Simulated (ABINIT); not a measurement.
# NaCoO2 (R-3m): G0W0 with ABINIT, start to end

Aim: the G0W0 gap of NaCoO2 (R-3m) on PBEsol, step by step.

Method: PBEsol and many-body steps on it, plane waves, in ABINIT 10.8.3.

### Step 1. Starting point

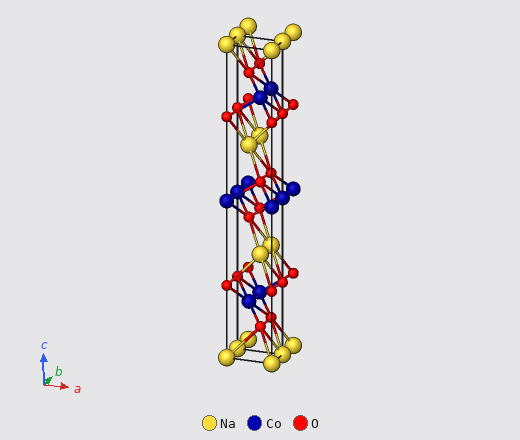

The starting structure, seen slightly off an axis (sodium yellow, cobalt blue, oxygen red). 1×2×1 cells are drawn. This picture shows the conventional cell, with its axes. Bonds to atoms that aren't drawn are left out. Some periodic images of atoms are drawn too.

The cell and positions are those that the Materials Project relaxed with its own functionals (PBE, PBE+U or r2SCAN), kept fixed.

### Step 2. Ground state

This step: ABINIT 10.8.3; DFT, PBEsol, plane waves, norm-conserving pseudopotentials.

The ground-state density comes first.

run.abi

```
acell 3*1.0 Angstrom
rprim 
  1.440684582185 0.831779631315 5.146655142004
  -1.440684582185 0.831779631315 5.146655142004
  0.000000000000 -1.663559262711 5.146655141991
ntypat 3
znucl 11 27 8
natom 4
typat 1 2 3 3
xred 
  0.000000000000 0.000000000000 0.000000000000
  0.500000000000 0.500000000000 0.500000000000
  0.230592940000 0.230592940000 0.230592940000
  0.769407060000 0.769407060000 0.769407060000
pp_dirpath "pseudos"
pseudos "Na.upf, Co.upf, O.upf"
ecut 42
ngkpt 8 8 8
nshiftk 1
shiftk 0 0 0
kptopt 1
chksymbreak 0
nband 25
occopt 1
tolvrs 1e-10
nstep 60
prtwf 0
optforces 0
optstress 0
indata_prefix "in"
outdata_prefix "out"
tmpdata_prefix "tmp"
```

On the command line:

```bash
$ OMP_NUM_THREADS=1 mpirun -n 8 abinit run.abi > log
```

Numbers of over 12 decimals in the logs are rounded to 6 here.

Log:

```text
.Version 10.8.3 of ABINIT. v10.8.2 released Aug 2026.

 Symmetries : space group R-3 m (#166); Bravais hR (rhombohedral)
================================================================================
 Values of the parameters that define the memory need of the present run
     intxc =       0    ionmov =       0      iscf =       7    lmnmax =       6
     lnmax =       6     mgfft =      60  mpssoang =       3    mqgrid =    3001
     natom =       4  nloc_mem =       1    nspden =       1   nspinor =       1
    nsppol =       1      nsym =      12    n1xccc =    2501    ntypat =       3
    occopt =       1   xclevel =       2
-    mband =          25        mffmem =           1         mkmem =           9
       mpw =        3260          nfft =      216000          nkpt =          65
================================================================================
  Rough estimation (10% accuracy) of disk space for files :
================================================================================

--------------------------------------------------------------------------------
------------- Echo of variables that govern the present computation ------------
--------------------------------------------------------------------------------
 -outvars: echo values of preprocessed input variables --------
            acell      1.8897261259E+00  1.8897261259E+00  1.8897261259E+00 Bohr

      chksymbreak           0
             ecut      4.20000000E+01 Hartree
-          fftalg         312

              ixc     -116133
              kpt      0.00000000E+00  0.00000000E+00  0.00000000E+00
                       1.25000000E-01  0.00000000E+00  0.00000000E+00
                       2.50000000E-01  0.00000000E+00  0.00000000E+00
                       3.75000000E-01  0.00000000E+00  0.00000000E+00
                       5.00000000E-01  0.00000000E+00  0.00000000E+00
                       1.25000000E-01  1.25000000E-01  0.00000000E+00
                       2.50000000E-01  1.25000000E-01  0.00000000E+00
                       3.75000000E-01  1.25000000E-01  0.00000000E+00
                       5.00000000E-01  1.25000000E-01  0.00000000E+00
   [... 39 further rows ...]
                       5.00000000E-01  2.50000000E-01  2.50000000E-01
                      -3.75000000E-01  2.50000000E-01  2.50000000E-01
                       outvar_i_n : Printing only first  50 k-points.
         kptrlatt        8    0    0      0    8    0      0    0    8
          kptrlen      4.35599887E+01
P           mkmem           9
            natom           4
            nband          25
            ngfft          60      60      60
             nkpt          65
            nstep          60
             nsym          12
           ntypat           3
              occ      2.000000  2.000000  2.000000  2.000000  2.000000  2.000000
                       2.000000  2.000000  2.000000  2.000000  2.000000  2.000000
                       2.000000  2.000000  2.000000  2.000000  2.000000  2.000000
                       2.000000  0.000000  0.000000  0.000000  0.000000  0.000000
                       0.000000
        optforces           0
        optstress           0
            prtwf           0
            rprim      1.4406845822E+00  8.3177963131E-01  5.1466551420E+00
[...]
spgroup         166

           tolvrs      1.00000000E-10

             xred      0.0000000000E+00  0.0000000000E+00  0.0000000000E+00
[...]
znucl       11.00000   27.00000    8.00000

================================================================================

 chkinp: Checking input parameters for consistency.

================================================================================
== DATASET  1 ==================================================================
-   mpi_nproc: 8, omp_nthreads: 1 (-1 if OMP is not activated)

--- !DatasetInfo
iteration_state: {dtset: 1, }
dimensions: {natom: 4, nkpt: 65, mband: 25, nsppol: 1, nspinor: 1, nspden: 1, mpw: 3260, }
cutoff_energies: {ecut:  42.0, pawecutdg:  -1.0, }
electrons: {nelect:   3.80000000E+01, charge:   0.00000000E+00, occopt:   1.00000000E+00, tsmear:   1.00000000E-02, }

 Real(R)+Recip(G) space primitive vectors, cartesian coordinates (Bohr,Bohr^-1):
 R(1)=  2.7224993  1.5718357  9.7257687  G(1)=  0.1836548  0.1060331  0.0342732
 R(2)= -2.7224993  1.5718357  9.7257687  G(2)= -0.1836548  0.1060331  0.0342732
 R(3)=  0.0000000 -3.1436714  9.7257687  G(3)=  0.0000000 -0.2120663  0.0342732
 Unit cell volume ucvol=  2.4971815E+02 bohr^3
 Angles (23,13,12)=  3.08952845E+01  3.08952845E+01  3.08952845E+01 degrees

 getcut: wavevector=  0.0000  0.0000  0.0000  ngfft=  60  60  60
         ecut(hartree)=     42.000   => boxcut(ratio)=   2.01253

--- Pseudopotential description ------------------------------------------------
- Na Generated using ONCVPSP code by D. R. Hamann
- 11.00000   9.00000  180301                  znucl, zion, pspdat
12 -116133 1 -1 2016                          pspcod,pspxc,lmax,lloc,mmax
     nproj     2     2     0
  pspatm : epsatm=    9.32918808
         --- l  ekb(1:nproj) -->
[...]
pspatm: atomic psp has been read  and splines computed

- Co Generated using ONCVPSP code by D. R. Hamann
- 27.00000  17.00000  180301                  znucl, zion, pspdat
12 -116133 2 -1 1388                          pspcod,pspxc,lmax,lloc,mmax
     nproj     2     2     2
  pspatm : epsatm=   18.79313339
         --- l  ekb(1:nproj) -->
[...]
pspatm: atomic psp has been read  and splines computed

- O Generated using ONCVPSP code by D. R. Hamann
-  8.00000   6.00000  180301                  znucl, zion, pspdat
12 -116133 2 -1 936                           pspcod,pspxc,lmax,lloc,mmax
     nproj     2     2     1
  pspatm : epsatm=    6.22910120
         --- l  ekb(1:nproj) -->
[...]
2   -1.335834
 pspatm: atomic psp has been read  and splines computed

   1.54205991E+03                                ecore*ucvol(ha*bohr**3)
--------------------------------------------------------------------------------

_setup2: Arith. and geom. avg. npw (full set) are    3246.619    3246.600

================================================================================

--- !BeginCycle
iteration_state: {dtset: 1, }
solver: {iscf: 7, nstep: 60, nline: 4, wfoptalg: 0, }
tolerances: {tolvrs: 1.00E-10, }

     iter   Etot(hartree)      deltaE(h)  residm     vres2
 ETOT  1  -230.88798539683    -2.309E+02 3.726E-01 3.517E+03
 ETOT  2  -227.86372892368     3.024E+00 2.847E-02 5.863E+04
 ETOT  3  -231.44750910998    -3.584E+00 2.143E-02 2.422E+02
 ETOT  4  -231.45718250890    -9.673E-03 3.191E-02 2.051E+02
 ETOT  5  -231.46335062044    -6.168E-03 4.303E-03 4.730E+00
 ETOT  6  -231.46361410128    -2.635E-04 2.501E-03 1.811E-01
 ETOT  7  -231.46361131990     2.781E-06 1.970E-03 8.751E-02
 ETOT  8  -231.46362918882    -1.787E-05 1.573E-03 8.756E-03
 ETOT  9  -231.46362962308    -4.343E-07 1.354E-03 1.526E-04
 ETOT 10  -231.46362963152    -8.444E-09 1.619E-03 1.030E-05
 ETOT 11  -231.46362963211    -5.885E-10 5.569E-04 2.771E-07
 ETOT 12  -231.46362963213    -1.586E-11 5.145E-04 4.485E-08
 ETOT 13  -231.46362963212     1.876E-12 2.547E-04 2.920E-09
 ETOT 14  -231.46362963213    -5.031E-12 2.504E-04 4.059E-11

 At SCF step   14       vres2   =  4.06E-11 < tolvrs=  1.00E-10 =>converged.

--- !ResultsGS
iteration_state: {dtset: 1, }
comment   : Summary of ground state results
lattice_vectors:
- [  2.7224993,   1.5718357,   9.7257687, ]
- [ -2.7224993,   1.5718357,   9.7257687, ]
- [  0.0000000,  -3.1436714,   9.7257687, ]
lattice_lengths: [  10.22122,   10.22122,   10.22122, ]
lattice_angles: [ 30.895,  30.895,  30.895, ] # degrees, (23, 13, 12)
lattice_volume:   2.4971815E+02
convergence: {deltae: -5.031E-12, res2:  4.059E-11, residm:  2.504E-04, diffor:  0.000E+00, }
etotal    :  -2.31463630E+02
entropy   :   0.00000000E+00
fermie    :   2.48434132E-01
cartesian_stress_tensor: null
pressure_GPa: null
xred      :
- [  0.0000E+00,   0.0000E+00,   0.0000E+00, Na]
- [  5.0000E-01,   5.0000E-01,   5.0000E-01, Co]
- [  2.3059E-01,   2.3059E-01,   2.3059E-01,  O]
- [  7.6941E-01,   7.6941E-01,   7.6941E-01,  O]
cartesian_forces: null
force_length_stats: {min: null, max: null, mean: null, }

 Integrated electronic density in atomic spheres:
 ------------------------------------------------
 Atom  Sphere_radius  Integrated_density
[...]
4        2.00000          6.23128427
================================================================================

 ----iterations are completed or convergence reached----

 Mean square residual over all n,k,spin=   43.900E-08; max=  25.036E-05
 reduced coordinates (array xred) for    4 atoms
       0.000000000000      0.000000000000      0.000000000000
       0.500000000000      0.500000000000      0.500000000000
       0.230592940000      0.230592940000      0.230592940000
       0.769407060000      0.769407060000      0.769407060000
 rms dE/dt=  0.0000E+00; max dE/dt=  0.0000E+00; dE/dt below (all hartree)
    1       0.000000000000      0.000000000000      0.000000000000
    2       0.000000000000      0.000000000000      0.000000000000
    3       0.000000000000      0.000000000000      0.000000000000
    4       0.000000000000      0.000000000000      0.000000000000

 cartesian coordinates (angstrom) at end:
    1      0.000000     0.000000     0.000000
    2     -0.000000    -4.05e-11     7.719983
    3     -0.000000    -1.868e-11     3.560347
    4      0.000000    -6.232e-11    11.879618
 length scales=  1.889726125908  1.889726125908  1.889726125908 bohr
              =  1.000000000000  1.000000000000  1.000000000000 angstroms
 prteigrs : about to open file out_EIG
 Fermi (or HOMO) energy (hartree) =   0.24843   Average Vxc (hartree)=  -0.44621
 Eigenvalues (hartree) for nkpt=  65  k points:
 kpt#   1, nband= 25, wtk=  0.00195, kpt=  0.0000  0.0000  0.0000 (reduced coord)
  -3.23777   -1.89382   -1.89382   -1.89034   -1.62661   -0.60586   -0.59766   -0.59766
  -0.48797   -0.41578   -0.00593    0.04806    0.04806    0.15266    0.16235    0.16235
   0.20534    0.20534    0.24111    0.31624    0.31624    0.38700    0.53731    0.61455
   0.87919
 prteigrs : prtvol=0 or 1, do not print more k-points.

--- !EnergyTerms
iteration_state     : {dtset: 1, }
comment             : Components of total free energy in Hartree
kinetic             :  1.17608001757406E+02
hartree             :  7.42044392558951E+01
xc                  : -4.28557003701401E+01
Ewald energy        : -1.35462547865735E+02
psp_core            :  6.17520152246808E+00
local_psp           : -2.12204631433492E+02
non_local_psp       : -3.89283924985320E+01
total_energy        : -2.31463629632130E+02
total_energy_eV     : -6.29844622781657E+03
band_energy         : -2.42384084494658E+01

== END DATASET(S) ==============================================================
================================================================================

 -outvars: echo values of variables after computation  --------
           etotal     -2.3146362963E+02
            nband          25
             nkpt          65
          spgroup         166
 [... the other variables as echoed above ...]

 Calculation completed.
```

It took 62 s on 8 MPI ranks of Arm Neoverse V2, shared host; peak memory 0.94 GiB.

This step gave:

* total energy: -6298.4462 eV
* gap: 0.7676 eV
* k of the valence top: 0.5, 0.375, 0.375
* k of the conduction bottom: 0.5, 0.25, 0.25
* least direct gap: 0.7864 eV

The gap is indirect, with the least direct gap 0.019 eV higher.

(Continued in part 2 of 3.)

[Paths, hosts, dates, memory and timing lines, banners, echoed tables and standing remarks are left out of the program output.]

[Logs are printed without paths, hosts, clocks, repeated set-up lines and the standing remarks that a program may print on its own settings, such as how far it seeks lower states.]

[Runs of the session that timed out or met a known fault of the program may be left out.]

[Hosts, paths, dates, database ids (printed as entryN), source tags and the programs' standing remarks are cut or masked in the printed files.]

[G0W0 gaps are taken among the corrected bands and points alone; a level outside them can change the order at an edge.]

[Where the unnamed code stands beside ABINIT at settings called matched, ABINIT's density can come from a denser mesh and the files from another edition; pairs whose starting gaps differed by over 0.03 eV were left out, so agreement reads better than it is.]
